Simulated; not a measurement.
# N_F in K₂TiF₆ by PBEsol and r²SCAN

N on an F site (N_F) in K₂TiF₆ (P3̄m1), in a supercell of 54 atoms, run with PBEsol and with r²SCAN, both on PBEsol geometries, the first with 2 × 2 × 2 k-points, the second with 1 × 1 × 1 k-points. Chemical potentials are those of the pure elements in each functional. For F that is the F-rich limit. Other conditions shift all charge states alike, by an amount that depends on the compounds of N too. Each panel has its own valence edge at zero. The table lists the levels that lie inside the gap in both.

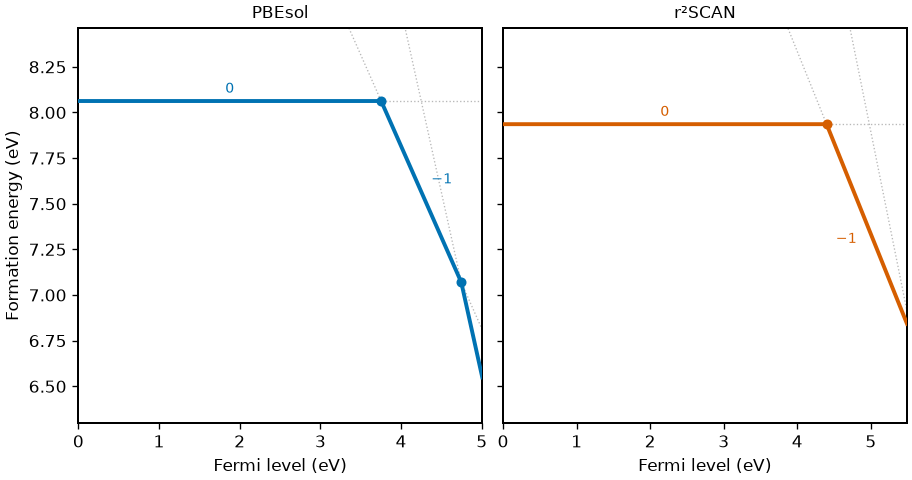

| level above the valence edge (eV) | PBEsol | r²SCAN |
| --- | --- | --- |
| ε(0/−1) | 3.75 | 4.40 |
| gap | 5.01 | 5.49 |

The gap opens from 5.01 eV in PBEsol to 5.49 eV in r²SCAN. Through the gap the lowest state goes 0 → −1 → −2 in PBEsol and 0 → −1 in r²SCAN. ε(0/−1) moves up by 0.65 eV, counted from each one's valence edge. The k-points differ too, so differences of a tenth of an eV needn't come from the functional. Charge states from 0 to −2 were run. Dotted lines continue the other charge states.

Values given without a source come from calculations.

Measured cost of this study's runs, whether or not they are used above, all on 4 threads of Arm Neoverse V1, shared host:

| run | level | formula | atoms | charge | k-mesh | cutoff | runs | wall time |
| --- | --- | --- | --- | --- | --- | --- | --- | --- |
| relaxation of atoms | PBEsol | K12Ti6NF35 | 54 | -2 to 0 | 1×1×1 | 420 eV | 2 | 2.1 to 5.5 min each |
| relaxation of atoms | PBEsol, spin-polarised | K12Ti6NF35 | 54 | -2 to 0 | 1×1×1 | 420 eV | 3 | 2.4 to 19 min each |
| relaxation of atoms | PBEsol | K2TiF6 | 27 | 0 | 1×1×2 | 420 eV | 1 | 5.4 s |
| SCF and bands | PBEsol | K2TiF6 | 9 | 0 | 6×6×6 | 420 eV | 2 | 10 s each |
| SCF, from a saved state | PBEsol | K12Ti6NF35 | 54 | -2 to 0 | 2×2×2 | 420 eV | 5 | 61 s to 2.3 min each |
| SCF and fields at the nuclei, from a saved state | PBEsol, spin-polarised | K12Ti6NF35 | 54 | -2 to 0 | 2×2×2 | 420 eV | 3 | 2.4 to 4.7 min each |
| SCF | PBEsol | K2TiF6 | 27 | 0 | 2×2×4 | 420 eV | 1 | 11 s |
| place-levels (post-processing) | PBEsol | K12Ti6NF35 | 54 | 0 | – | – | 1 | 0.5 s |
| SCF | r2SCAN | K12Ti6NF35 | 54 | -2 to 0 | 1×1×1 | 500 eV | 2 | 31 to 32 s each |
| SCF | r2SCAN, spin-polarised | K12Ti6NF35 | 54 | -2 to 0 | 1×1×1 | 500 eV | 3 | 99 s to 6.1 min each |
| SCF | r2SCAN | K2TiF6 | 27 | 0 | 1×1×2 | 500 eV | 1 | 9.1 s |
| SCF and bands | r2SCAN | K2TiF6 | 9 | 0 | 6×6×6 | 500 eV | 1 | 22 s |
| place-levels (post-processing) | r2SCAN | K12Ti6NF35 | 54 | 0 | – | – | 1 | 0.3 s |

Each time is that of one step. Some steps read the files of earlier runs, which need not all be listed here.
